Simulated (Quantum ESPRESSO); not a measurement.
# Carriers in AgBr

Wanted: the gap, valleys, effective masses and constant-relaxation-time transport of AgBr.

Main program and level: Quantum ESPRESSO 7.5; DFT LDA, scalar-relativistic, plane waves, PseudoDojo norm-conserving pseudopotentials.

The database entry behind the starting cell differs from later determinations by our own check (about 0.6 % short of the room-temperature cell), so it need not match the best structure at ambient conditions.

## Step 1: The structure

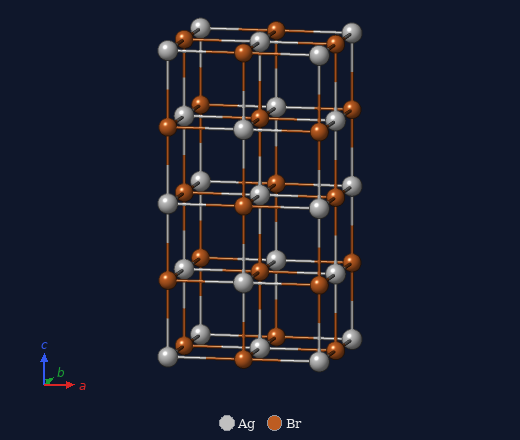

The starting structure, seen slightly off an axis (silver light grey, bromine orange). 1×1×2 cells are drawn. This picture shows the conventional cell, with its axes. Some periodic images of atoms are drawn too.

## Step 2: A first look on a coarse mesh

A coarse mesh with broad smearing shows cheaply whether there is a gap and how far the cell is from rest. The later settings follow from it.

Contents of probe.in:

```
&CONTROL
  calculation = 'scf'
  prefix      = 'x'
  outdir      = './tmp'
  pseudo_dir  = './pseudo'
  tprnfor     = .true.
  tstress     = .true.
  verbosity   = 'high'
/
&SYSTEM
  ibrav       = 0
  nat         = 2
  ntyp        = 2
  ecutwfc     = 86.0
  occupations = 'smearing'
  smearing    = 'gaussian'
  degauss     = 0.01
/
&ELECTRONS
  conv_thr         = 1.0d-07
  mixing_beta      = 0.7
  electron_maxstep = 100
/
ATOMIC_SPECIES
 Ag    107.8682  Ag.upf
 Br     79.9040  Br.upf
CELL_PARAMETERS angstrom
     0.000000000    2.870150000    2.870150000
     2.870150000    0.000000000    2.870150000
     2.870150000    2.870150000    0.000000000
ATOMIC_POSITIONS crystal
 Ag     0.000000000   0.000000000   0.000000000
 Br     0.500000000   0.500000000   0.500000000
K_POINTS automatic
 6 6 6 0 0 0
```

Command:

```bash
$ OMP_NUM_THREADS=1 mpirun -n 4 pw.x -nk 4 -in probe.in > probe.out
```

Log:

```text
Program PWSCF v.7.5

     This program is part of the open-source Quantum ESPRESSO suite
     for quantum simulation of materials; please cite
         "P. Giannozzi et al., J. Phys.:Condens. Matter 21 395502 (2009);
         "P. Giannozzi et al., J. Phys.:Condens. Matter 29 465901 (2017);
         "P. Giannozzi et al., J. Chem. Phys. 152 154105 (2020);
     in publications or presentations arising from this work. More details at

     Message from routine setup:
     using ibrav=0 with symmetry is DISCOURAGED, use correct ibrav instead

     G-vector sticks info
     --------------------
     sticks:   dense  smooth     PW     G-vecs:    dense   smooth      PW
     Sum        1393    1393    409                34333    34333    5329

     Using Slab Decomposition

     bravais-lattice index     =            0
     lattice parameter (alat)  =       7.6704  a.u.
     unit-cell volume          =     319.1100 (a.u.)^3
     number of atoms/cell      =            2
     number of atomic types    =            2
     number of electrons       =        26.00
     number of Kohn-Sham states=           17
     kinetic-energy cutoff     =      86.0000  Ry
     charge density cutoff     =     344.0000  Ry
     scf convergence threshold =      1.0E-07
     mixing beta               =       0.7000
     number of iterations used =            8  plain     mixing
     Exchange-correlation= SLA  PW   NOGX NOGC
                           (   1   4   0   0   0   0   0)

     celldm(1)=   7.670408  celldm(2)=   0.000000  celldm(3)=   0.000000
     celldm(4)=   0.000000  celldm(5)=   0.000000  celldm(6)=   0.000000

     crystal axes: (cart. coord. in units of alat)
               a(1) = (   0.000000   0.707107   0.707107 )
               a(2) = (   0.707107   0.000000   0.707107 )
               a(3) = (   0.707107   0.707107   0.000000 )

     reciprocal axes: (cart. coord. in units 2 pi/alat)
               b(1) = ( -0.707107  0.707107  0.707107 )
               b(2) = (  0.707107 -0.707107  0.707107 )
               b(3) = (  0.707107  0.707107 -0.707107 )

     PseudoPot. # 1 for Ag read from file:
     ./pseudo/Ag.upf
     Pseudo is Norm-conserving + core correction, Zval = 19.0
     Using radial grid of 1484 points,  6 beta functions with:
                l(1) =   0
                l(2) =   0
                l(3) =   1
                l(4) =   1
                l(5) =   2
                l(6) =   2

     PseudoPot. # 2 for Br read from file:
     ./pseudo/Br.upf
     Pseudo is Norm-conserving + core correction, Zval =  7.0
     Using radial grid of 1084 points,  6 beta functions with:
                l(1) =   0
                l(2) =   0
                l(3) =   1
                l(4) =   1
                l(5) =   2
                l(6) =   2

     atomic species   valence    mass     pseudopotential
     Ag               19.00   107.86820     Ag( 1.00)
     Br                7.00    79.90400     Br( 1.00)

     48 Sym. Ops., with inversion, found

                                    s                        frac. trans.

      isym =  1     identity

 cryst.   s( 1) = (     1          0          0      )
                  (     0          1          0      )
                  (     0          0          1      )

 cart.    s( 1) = (  1.0000000 -0.0000000  0.0000000 )
                  ( -0.0000000  1.0000000  0.0000000 )
                  ( -0.0000000  0.0000000  1.0000000 )

      isym =  2     180 deg rotation - cart. axis [0,0,1]

 cryst.   s( 2) = (     0          1         -1      )
                  (     1          0         -1      )
                  (     0          0         -1      )

 cart.    s( 2) = ( -1.0000000  0.0000000  0.0000000 )
                  (  0.0000000 -1.0000000  0.0000000 )
                  (  0.0000000 -0.0000000  1.0000000 )

      isym =  3     180 deg rotation - cart. axis [0,1,0]

 cryst.   s( 3) = (     0         -1          1      )
                  (     0         -1          0      )
                  (     1         -1          0      )

 cart.    s( 3) = ( -1.0000000 -0.0000000 -0.0000000 )
                  (  0.0000000  1.0000000 -0.0000000 )
                  (  0.0000000  0.0000000 -1.0000000 )

      isym =  4     180 deg rotation - cart. axis [1,0,0]

 cryst.   s( 4) = (    -1          0          0      )
                  (    -1          0          1      )
                  (    -1          1          0      )

 cart.    s( 4) = (  1.0000000  0.0000000 -0.0000000 )
                  ( -0.0000000 -1.0000000 -0.0000000 )
                  ( -0.0000000 -0.0000000 -1.0000000 )

      isym =  5     180 deg rotation - cart. axis [1,1,0]

 cryst.   s( 5) = (    -1          0          1      )
[...]
cart.    s( 5) = ( -0.0000000  1.0000000 -0.0000000 )
[...]
isym =  6     180 deg rotation - cart. axis [1,-1,0]

 cryst.   s( 6) = (     0         -1          0      )
[...]
cart.    s( 6) = (  0.0000000 -1.0000000 -0.0000000 )
[...]
isym =  7      90 deg rotation - cart. axis [0,0,-1]

 cryst.   s( 7) = (     0          1          0      )
[...]
cart.    s( 7) = (  0.0000000  1.0000000  0.0000000 )
[...]
isym =  8      90 deg rotation - cart. axis [0,0,1]

 cryst.   s( 8) = (     1          0         -1      )
[...]
cart.    s( 8) = ( -0.0000000 -1.0000000  0.0000000 )
[...]
isym =  9     180 deg rotation - cart. axis [1,0,1]

 cryst.   s( 9) = (    -1          1          0      )
[...]
cart.    s( 9) = (  0.0000000  0.0000000  1.0000000 )
[...]
isym = 10     180 deg rotation - cart. axis [-1,0,1]

 cryst.   s(10) = (     0          0         -1      )
[...]
cart.    s(10) = ( -0.0000000  0.0000000 -1.0000000 )
[...]
isym = 11      90 deg rotation - cart. axis [0,1,0]

 cryst.   s(11) = (     0          0          1      )
[...]
cart.    s(11) = ( -0.0000000 -0.0000000  1.0000000 )
[...]
isym = 12      90 deg rotation - cart. axis [0,-1,0]

 cryst.   s(12) = (     1         -1          0      )
[...]
cart.    s(12) = (  0.0000000 -0.0000000 -1.0000000 )
[...]
isym = 13     180 deg rotation - cart. axis [0,1,1]

 cryst.   s(13) = (     1          0          0      )
[...]
cart.    s(13) = ( -1.0000000  0.0000000 -0.0000000 )
[...]
1.0000   1.0000   1.0000   1.0000   1.0000   0.0000   0.0000   0.0000
     0.0000

          k = 0.2357 0.2357-0.2357 (  4299 PWs)   bands (ev):

   -82.0886 -45.6805 -45.6794 -45.6794  -6.8901   3.0902   3.9090   3.9090
     5.2966   5.2966   5.6214   7.5418   7.5418  11.1830  14.3711  15.2086
    15.2086

     occupation numbers
     1.0000   1.0000   1.0000   1.0000   1.0000   1.0000   1.0000   1.0000
     1.0000   1.0000   1.0000   1.0000   1.0000   0.0000   0.0000   0.0000
     0.0000

          k =-0.3536-0.3536 0.3536 (  4314 PWs)   bands (ev):

   -82.0886 -45.6809 -45.6794 -45.6794  -6.7678   2.5594   3.6978   3.6978
     5.3788   5.3788   5.7209   7.9187   7.9187  11.4169  14.2888  14.5082
    14.5082

     occupation numbers
     1.0000   1.0000   1.0000   1.0000   1.0000   1.0000   1.0000   1.0000
     1.0000   1.0000   1.0000   0.9927   0.9927   0.0000   0.0000   0.0000
     0.0000

          k = 0.2357 0.0000-0.0000 (  4300 PWs)   bands (ev):

[...]
17.1661

     occupation numbers
[...]
0.0000

          k = 0.3536 0.1179-0.1179 (  4296 PWs)   bands (ev):

[...]
16.4822

     occupation numbers
[...]
0.0000

          k =-0.2357-0.4714 0.4714 (  4304 PWs)   bands (ev):

[...]
15.6334

     occupation numbers
[...]
0.0000

          k =-0.1179-0.3536 0.3536 (  4299 PWs)   bands (ev):

[...]
15.3428

     occupation numbers
[...]
0.0000

          k = 0.0000-0.2357 0.2357 (  4313 PWs)   bands (ev):

[...]
occupation numbers
[...]
k = 0.4714 0.0000-0.0000 (  4304 PWs)   bands (ev):

[...]
occupation numbers
[...]
k =-0.1179-0.5893 0.5893 (  4291 PWs)   bands (ev):

[...]
occupation numbers
[...]
k =-0.0000-0.4714 0.4714 (  4277 PWs)   bands (ev):

[...]
occupation numbers
[...]
k =-0.7071 0.0000 0.0000 (  4264 PWs)   bands (ev):

[...]
18.7149

     occupation numbers
[...]
0.0000

          k =-0.2357-0.4714 0.7071 (  4294 PWs)   bands (ev):

[...]
16.3927

     occupation numbers
[...]
0.0000

          k =-0.1179-0.3536 0.5893 (  4306 PWs)   bands (ev):

   -82.0886 -45.6805 -45.6801 -45.6797  -6.7220   3.2788   3.8406   3.8797
     5.3303   5.3986   5.6461   6.1933   6.8659  11.8132  13.6745  15.5809
    15.9163

     occupation numbers
     1.0000   1.0000   1.0000   1.0000   1.0000   1.0000   1.0000   1.0000
     1.0000   1.0000   1.0000   1.0000   1.0000   0.0000   0.0000   0.0000
     0.0000

          k =-0.7071 0.2357 0.0000 (  4292 PWs)   bands (ev):

   -82.0886 -45.6806 -45.6801 -45.6799  -6.7148   3.7221   3.8621   4.1853
     5.4844   5.4863   5.5007   5.5702   6.2236  10.7239  15.0428  15.9014
    16.0019

     occupation numbers
     1.0000   1.0000   1.0000   1.0000   1.0000   1.0000   1.0000   1.0000
     1.0000   1.0000   1.0000   1.0000   1.0000   0.0000   0.0000   0.0000
     0.0000

     the Fermi energy is     8.1534 ev

!    total energy              =    -341.56979072 Ry
     estimated scf accuracy    <       0.00000005 Ry
     smearing contrib. (-TS)   =      -0.00002287 Ry
     internal energy E=F+TS    =    -341.56976785 Ry

     The total energy is F=E-TS. E is the sum of the following terms:
     one-electron contribution =    -189.23049345 Ry
     hartree contribution      =     104.06447612 Ry
     xc contribution           =     -56.39052887 Ry
     ewald contribution        =    -200.01322165 Ry

     convergence has been achieved in   6 iterations

     Forces acting on atoms (cartesian axes, Ry/au):

     atom    1 type  1   force =     0.00000000    0.00000000    0.00000000
     atom    2 type  2   force =    -0.00000000   -0.00000000    0.00000000
     The non-local contrib.  to forces
     atom    1 type  1   force =     0.00000000   -0.00000000    0.00000000
     atom    2 type  2   force =    -0.00000000   -0.00000000    0.00000000
     The ionic contribution  to forces
     atom    1 type  1   force =     0.00000000    0.00000000    0.00000000
     atom    2 type  2   force =     0.00000000   -0.00000000    0.00000000
     The local contribution  to forces
     atom    1 type  1   force =     0.00000000    0.00000000    0.00000000
     atom    2 type  2   force =    -0.00000000   -0.00000000   -0.00000000
     The core correction contribution to forces
     atom    1 type  1   force =     0.00000000   -0.00000000   -0.00000000
     atom    2 type  2   force =    -0.00000000   -0.00000000   -0.00000000
     The Hubbard contrib.    to forces
     atom    1 type  1   force =     0.00000000    0.00000000    0.00000000
     atom    2 type  2   force =     0.00000000    0.00000000    0.00000000
     The SCF correction term to forces
     atom    1 type  1   force =     0.00000000   -0.00000000   -0.00000000
     atom    2 type  2   force =     0.00000000   -0.00000000    0.00000000

     Total force =     0.000000     Total SCF correction =     0.000000

     Computing stress (Cartesian axis) and pressure

          total   stress  (Ry/bohr**3)                   (kbar)     P=      -41.63
  -0.00028298   0.00000000  -0.00000000          -41.63        0.00       -0.00
   0.00000000  -0.00028298  -0.00000000            0.00      -41.63       -0.00
  -0.00000000  -0.00000000  -0.00028298           -0.00       -0.00      -41.63

     kinetic stress (kbar)  35366.67      0.00      0.00
                                0.00  35366.67      0.00
                                0.00      0.00  35366.67

     local   stress (kbar) -17446.95     -0.00     -0.00
                               -0.00 -17446.95      0.00
                               -0.00      0.00 -17446.95

     nonloc. stress (kbar)   3266.61     -0.00      0.00
                               -0.00   3266.61      0.00
                                0.00      0.00   3266.61

     hartree stress (kbar)  15990.74      0.00      0.00
                                0.00  15990.74     -0.00
                                0.00     -0.00  15990.74

     exc-cor stress (kbar)   4761.65      0.00      0.00
                                0.00   4761.65      0.00
                                0.00      0.00   4761.65

     corecor stress (kbar) -11245.95     -0.00      0.00
                               -0.00 -11245.95      0.00
                                0.00      0.00 -11245.95

     ewald   stress (kbar) -30734.40      0.00      0.00
                                0.00 -30734.40      0.00
                                0.00      0.00 -30734.40

     hubbard stress (kbar)      0.00      0.00      0.00
                                0.00      0.00      0.00
                                0.00      0.00      0.00

     DFT-D   stress (kbar)      0.00      0.00      0.00
[...]
XDM     stress (kbar)      0.00      0.00      0.00
[...]
dft-nl  stress (kbar)      0.00      0.00      0.00
                                0.00      0.00      0.00
                                0.00      0.00      0.00

     TS-vdW  stress (kbar)      0.00      0.00      0.00
                                0.00      0.00      0.00
                                0.00      0.00      0.00

     MDB     stress (kbar)      0.00      0.00      0.00
                                0.00      0.00      0.00
                                0.00      0.00      0.00

     3D-RISM stress (kbar)      0.00      0.00      0.00
                                0.00      0.00      0.00
                                0.00      0.00      0.00

     Writing all to output data dir ./tmp/x.save/ :
     XML data file, charge density, pseudopotentials, collected wavefunctions

   JOB DONE.
```

Wall time 4.7 s (4 MPI ranks of Arm Neoverse V1, shared host); peak memory 0.08 GiB; 18 s of CPU time.

This step gave:

| Item | Value |
| --- | --- |
| free energy | -4647.2938 eV |
| energy per atom | -2323.6468 eV |
| volume per atom | 23.64 Å³ |
| pressure | -4.163 GPa |
| gap on the ground-state mesh | 0.3749 eV |

The cell starts stretched (-4.2 GPa), and the mesh shows a gap of 0.37 eV.

(Part 1 of 5 ends here.)

[Launcher and loader lines and one remark on files are left out of these logs.]

[Logs are printed without paths, hosts, clocks, repeated set-up lines and the standing remarks that a program may print on its own settings, such as how far it seeks lower states.]

[Hosts, paths, dates, database ids (printed as entryN), source tags and the programs' standing remarks are cut or masked in the printed files.]
